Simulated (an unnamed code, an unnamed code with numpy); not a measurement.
## TlBr: Seebeck coefficient, 300 K against p-type doping, fitted and tested on a withheld row

System: TlBr, 1 Tl and 1 Br in the cell, space group Pm-3m. Cell as run: a = 3.980, b = 3.980, c = 3.980 Å, angles 90.0, 90.0, 90.0°, 2 atoms. From the study “TlBr: band edges, effective masses and transport”.

Method: DFT PBE, scalar-relativistic, plane waves, PseudoDojo norm-conserving pseudopotentials (unnamed code). Settings shared by all rows: cutoff 820 eV, Gaussian occupations. Semilocal functionals usually give gaps that are too small, and light masses that are too light along with them. Spin–orbit coupling is left out, which can shift and split bands of the heavier elements. The cell is held at the given size, where this functional leaves a pressure of 1.2 GPa; gaps, masses and elastic constants belong to that cell.

Boltzmann transport in rigid bands with a constant relaxation time, without phonon drag. Mean of the diagonal.

Results; the value marked ? is withheld:

| p-type doping (cm⁻³) | Seebeck coefficient, 300 K (μV/K) |
| --- | --- |
| 1.000e17 | 677.3 |
| 1.000e18 | ? |
| 3.000e18 | 385.4 |
| 1.000e19 | 284.7 |
| 3.000e19 | 198.1 |
| 1.000e20 | 119.3 |
| 3.000e20 | 84.7 |
| 1.000e21 | 108.7 |

**Question.** Fit the rows given and predict the Seebeck coefficient, 300 K at p-type doping = 1.000e18 cm⁻³.

**Law.** For a non-degenerate semiconductor the Seebeck coefficient moves by (k/e) ln 10 = 198 μV/K for each decade of carriers, a straight line in log10 n. Only rows with |S| over 200 μV/K (a picked bound, near the onset of degeneracy) and past any maximum of |S| are used. In symbols, S = c0 + c1 log10 n, with Seebeck coefficient, 300 K in μV/K.

**Fit.** Least squares on 3 rows: the means are 18.159 for log10 n and 449.133 for the value; the sums about the means are Sxx = 2.15169 and Sxy = -423.001. So c1 = Sxy/Sxx = -196.59 and c0 = 449.133 − c1 × 18.159 = 4019.02.

| p-type doping (cm⁻³) | log10 n | computed | fit | computed − fit |
| --- | --- | --- | --- | --- |
| 1.000e17 | 17 | 677.3 | 676.99 | 0.31 |
| 3.000e18 | 18.477 | 385.4 | 386.63 | -1.23 |
| 1.000e19 | 19 | 284.7 | 283.81 | 0.89 |

The slope is -197 μV/K a decade, 99 % of the non-degenerate 198.

**Prediction.** At p-type doping = 1.000e18 cm⁻³, log10 n = 18, so the law predicts 480.40 μV/K. The computed value is 479.2 μV/K, 1.20 below the prediction (0.2 % of it). The row lies between fitted rows, so this is an interpolation.

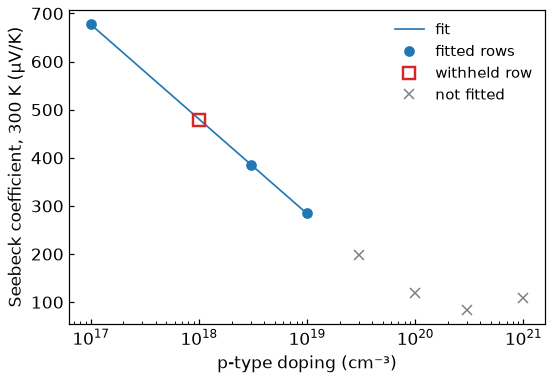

The rows, the fitted law and the withheld row.

Measured cost of this study's runs, whether or not they are used above (unnamed code, PBE, TlBr, 2 atoms, cutoff 820 eV), all on 4 threads of Intel Xeon at 2.50GHz (Skylake/Cascade Lake), shared host:

| run | k-mesh | dense mesh | runs | wall time |
| --- | --- | --- | --- | --- |
| SCF | 4×4×4 | – | 1 | 2.5 s |
| SCF | 8×8×8 | – | 1 | 5.7 s |
| SCF, dense-mesh levels and bands, from a saved state | 8×8×8 | 12×12×12 | 1 | 11 s |
| SCF and states at listed k-points, from a saved state | 8×8×8 | – | 3 | 6 to 18 s each |

Each time is that of one step. Some steps read the files of earlier runs, which need not all be listed here.

[Hosts, paths, dates, database ids (printed as entryN), source tags and the programs' standing remarks are cut or masked in the printed files.]
